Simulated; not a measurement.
Single-point calculation of TlF

The run: single-point calculation of TlF (Fmmm, 2 atoms in the cell). Method and program: DFT, PBE, plane waves, PAW, no spin polarisation.

The structure derives from an entry of the Crystallography Open Database. Figures and captions count atoms from 1; the log counts them from 0 in places.

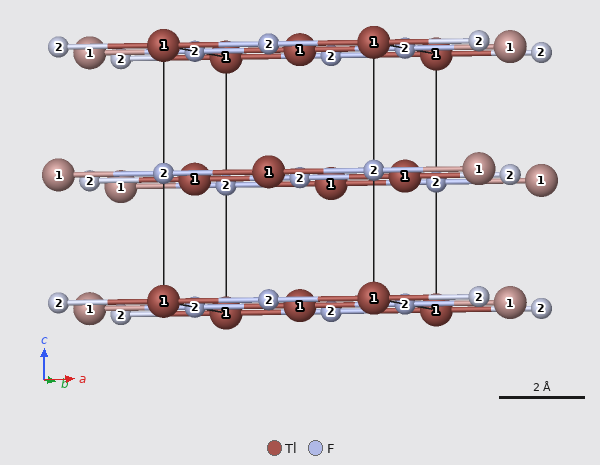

**Figure 1.** The input geometry (ball-and-stick view of the cell 4 times as large as that of the calculation, set on its symmetry axes, seen at an oblique angle; neighbours outside the cell are drawn fainter; atoms are numbered from 1 in the order of the input). An atom can appear more than once, as a periodic image.

### Summary

```tsv
quantity	value
outcome	converged
space group (tolerance 0.01 Å)	Fmmm (69)
electrons treated	20
free energy	−12253.0374 eV
Fermi energy	6.665 eV
pressure	3.81 GPa
largest force (length of the vector)	under 0.001 eV/Å
hardware	4 threads of Arm Neoverse V1, 24 GiB of memory available, shared host
wall time	1.4 s (CPU time 5.1 s)
peak memory	0.38 GiB
```

### Notes

Settings chosen away from the usual ones: scf.mixing.preconditioner = "local_kerker", scf.convergence.dr2_threshold = 1e-08. The program warns: the SCF threshold is looser than advised for the printed stress. Spin–orbit coupling is left out, which matters for Tl.

### Input
```yaml
crystal:
  lattice:
    - [0.0, 2.7474993226, 3.0399992505]
    - [2.5899993615, 0.0, 3.0399992505]
    - [2.5899993615, 2.7474993226, 0.0]
  atoms:
    - { symbol: Tl, position: [0.0, 0.0, 0.0] }
    - { symbol: F, position: [0.5, 0.5, 0.5] }
basis:
  ecutwfc: 420
  ecutrho_ratio: 4
kpoints:
  mp_grid: { grid: [10, 10, 10] }
hamiltonian:
  xc: pbe
scf:
  occupations: { method: gaussian, width: 0.05 }
  mixing: { preconditioner: local_kerker }
  convergence: { dr2_threshold: 1.0e-08 }
output:
  forces: true
  stress: true
```

Run as:
```bash
dft run input.yaml --threads 4 --pin off --max-ram 9216MiB --backend cpu --events-out ev --progress --plain --runs-dir out
```

### What the program printed
```
Warning: output.stress: scf.convergence.dr2_threshold = 1e-8 eV is looser than the 2e-10 eV advised for a printed stress (1e-10 eV for each atom of the cell: 2). What an SCF threshold leaves in a stress goes as its square root, and in the free energy as the threshold itself, and one threshold admits the most on a small cell: of the crystals measured, under no hybrid functional and no lock of the moments, on runs that ended without the residual-converged pass, on stresses that held no estimate of that error, the worst erred by over 100 MPa in a component at 1e-7 eV an atom and by under 5 at 1e-10. Set scf.convergence.dr2_threshold to 2e-10 eV or tighter. The threshold is an SCF's pass mark: one that does not reach it within its budget of iterations ends unconverged, or closes short of it on a stop that the run arms, and scf.convergence.dr2_threshold's page says what that costs each kind of run
Engine: dft, aarch64-unknown-linux-gnu
Pseudopotentials: kind: paw
Pseudopotential: Tl, paw, valence charge 13, recommended cutoff 420 eV (normal), Tl.paw
Pseudopotential: F, paw, valence charge 7, recommended cutoff 420 eV (normal), F.paw
Functional definition: PBE
  parameter kappa = 0.804
  parameter beta = 0.06672455060314922
  exchange = pbe_x(kappa = kappa, mu = beta*pi^2/3)
  correlation = pbe_c(beta = beta)
Crystal: 2 atoms, lattice volume = 43.265 Å³
Basis set: ecut = 420 eV, 831 PW (Γ), exchange–correlation on 60×54×54 points (8 copies of the dense FFT grid, shifted against one another)
Bands: 14, of which v1, the nominal top of the filled ones, is band 10 counted from 1 (9 counted from 0)
Symmetry: 8 space group operations
Space group: Fmmm (ITA 69), of the structure as read, at distance tolerance 3.5e-5 Å
k-points: 171 of 1000
Non-local potential: Tl, projectors of the file, l = 0: 2, l = 1: 2, l = 2: 2, l = 3: 1
Non-local potential: F, projectors of the file, l = 0: 2, l = 1: 2, l = 2: 1
PAW form: soft (Blöchl's): semilocal exchange-correlation on the pseudo side does not see the compensation charge
PAW one-centre angular grid: Tl, 590 points (default); XC on 64 Gauss nodes
PAW one-centre angular grid: F, 110 points (default); XC on 64 Gauss nodes
Initial density: superposition of atomic densities (neutral atoms: chi_scale 0, normalization atom), corrected by the library's trained network
Initial wavefunctions: pseudopotential atomic-orbital guess
Functional: x = pbe(κ = 0.804, μ = 0.2195149727645171), c = pbe(β = 0.06672455060314922)
SCF iter   1: F=—  HF=-12253.038113 eV  |F-HF|=—  |Δ(HF+E_count)|=         —  Δρ=1.71e-3  dr2=2.50e-4  ethr=1.77e-3  ⟨swp⟩=6.0  Hψ=13294  notcnv=0
SCF iter   2: F=—  HF=-12253.037312 eV  |F-HF|=—  |Δ(HF+E_count)|=   8.01e-4  Δρ=9.07e-4  dr2=7.78e-5  ethr=1.25e-6  ⟨swp⟩=2.0  Hψ=5132  notcnv=0
SCF iter   3: F=—  HF=-12253.037360 eV  |F-HF|=—  |Δ(HF+E_count)|=   4.79e-5  Δρ=2.46e-4  dr2=1.57e-5  ethr=3.89e-7  ⟨swp⟩=2.0  Hψ=4087  notcnv=0
SCF iter   4: F=—  HF=-12253.037357 eV  |F-HF|=—  |Δ(HF+E_count)|=   3.14e-6  Δρ=3.93e-5  dr2=3.53e-7  ethr=7.86e-8  ⟨swp⟩=2.0  Hψ=4089  notcnv=0
SCF iter   5: F=—  HF=-12253.037357 eV  |F-HF|=—  |Δ(HF+E_count)|=   5.37e-7  Δρ=1.70e-5  dr2=8.43e-8  ethr=1.77e-9  ⟨swp⟩=2.1  Hψ=3621  notcnv=0
SCF iter   6: F=-12253.037357 eV  HF=-12253.037357 eV  |F-HF|=2.66e-10  |Δ(HF+E_count)|=   3.03e-8  Δρ=1.97e-6  dr2=1.52e-9  ethr=5.00e-11  ⟨swp⟩=3.0  Hψ=9625  notcnv=0
SCF 1 converged in 6 iterations: F = -12253.037357 eV  dr2 = 1.52e-9
  greatest PAW one-centre occupation: 0.970 electrons in one spin orbital (limit 2), on the Tl atom at site 0 (counted from 0), in its partial waves of l = 2
```

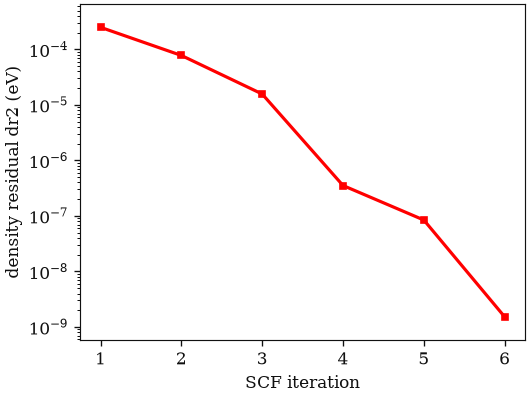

**Figure 2.** Convergence of the self-consistent field: density residual dr2 against the SCF iteration. The residual falls at every step.

```
SCF converged after 6 iterations
Free energy (F): -12253.037357 eV
Harris-Foulkes:  -12253.037357 eV  (|F-HF|=2.66e-10)
Internal energy: -12253.037357 eV  (E = F + TS)
E sigma→0 (E₀):  -12253.037357 eV
Fermi energy:    6.664840 eV
--- Per-component energies (eV) ---
  E_band       = -47.344333
  E_kinetic    = 538.501849
  E_local      = -1544.502419  (includes V_loc(G=0)·N_el)
  E_nonlocal   = 391.512517
  E_hartree    = 573.616462
  E_xc         = -311.542726
  E_vxc        = -245.237591  (∫ρ·V_xc dr)
  E_paw        = -10362.143509  (= ΣΔE_a)
  E_vpaw       = -334.852348  (= ΣTr[D̂ρ^β])
  E_aug_tail   = 0.002081  (compensation charges beyond the density's cutoff)
  E_ewald      = -1538.481613
  E_smearing   = -0.000000  (= −TS)
  E_closure    = -0.000000  (closes the sum)
  Σ components = -12253.037357   (vs F -12253.037357, Δ=0.00e0)
--- Forces (eV/Å), atoms counted from 1 ---
  atom   1  Tl     0.00000000     0.00000000     0.00000000
  atom   2  F      0.00000000     0.00000000     0.00000000
  max |Σ_I F_I| component: 6.31e-29 eV/Å
--- Stress (GPa, compression-positive) ---
        7.792140      -0.000000       0.000000
       -0.000000       3.516277       0.000000
        0.000000       0.000000       0.114113
  P = ⅓ Tr σ = 3.8075 GPa (38.075 kbar)
```
